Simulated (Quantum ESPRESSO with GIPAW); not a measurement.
# CaSO₄·₂H₂O: what parts the ¹⁷O shieldings of O(1) and O(2)

CaSO₄·₂H₂O (space group C2/c, No. 15). GIPAW with PBEsol, as programmed for Quantum ESPRESSO, gave the shielding tensors, after the atoms had been relaxed with PBEsol-D3(BJ) in the given cell. The method adds up four parts: the currents of the core electrons, of the valence electrons as smooth waves, and two corrections for what these waves miss close to the nucleus, one diamagnetic and one paramagnetic.

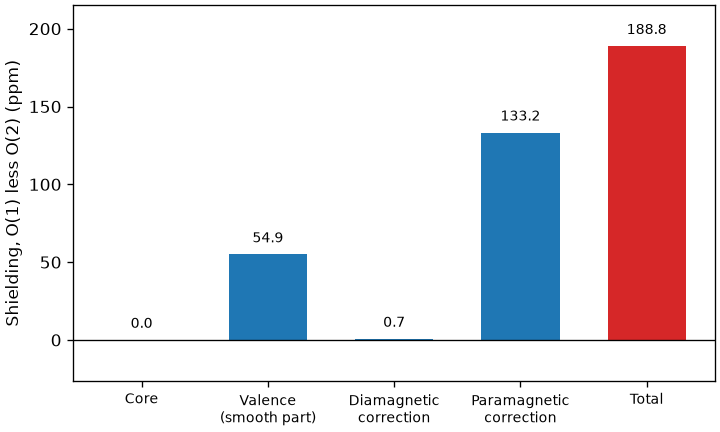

```
site                          neighbours   core  valence  diamagnetic corr. paramagnetic corr. shielding (ppm)
O(2)  one S and two Ca at 1.49 to 2.53 Å  270.5     12.8               17.4              −244.4             56.3
O(3)  one S and one Ca at 1.50 to 2.56 Å  270.5     14.1               17.3              −241.0             60.9
O(1)      the oxygen of a water molecule  270.5     67.8               18.1              −111.2            245.1
```

O(1) is shielded by 188.8 ppm more than O(2). Most of this, 133.2 ppm, comes from the paramagnetic correction. The core, though it shields strongly, is taken from the free atom and drops out of the difference. The paramagnetic part depends on how easily the field mixes filled with empty states around the atom, which is where neighbours and bonds tell.

Values given without a source come from calculations.

Wall times in the study that this comes from, which may hold more runs than are used here (PBEsol, CaH4SO6, 24 atoms, k-mesh 3×3×3, cutoff 40 Ry), all on 4 MPI ranks of Arm Neoverse V2, shared host:

| program | run | wall time |
| --- | --- | --- |
| Quantum ESPRESSO's pw.x | SCF | 2.1 min |
| Quantum ESPRESSO's gipaw.x | NMR shieldings | 17 min |

Each time is that of one step. Some steps read the files of earlier runs, which need not all be listed here.

[This study's Quantum ESPRESSO runs used a patched development version (8.0dev).]
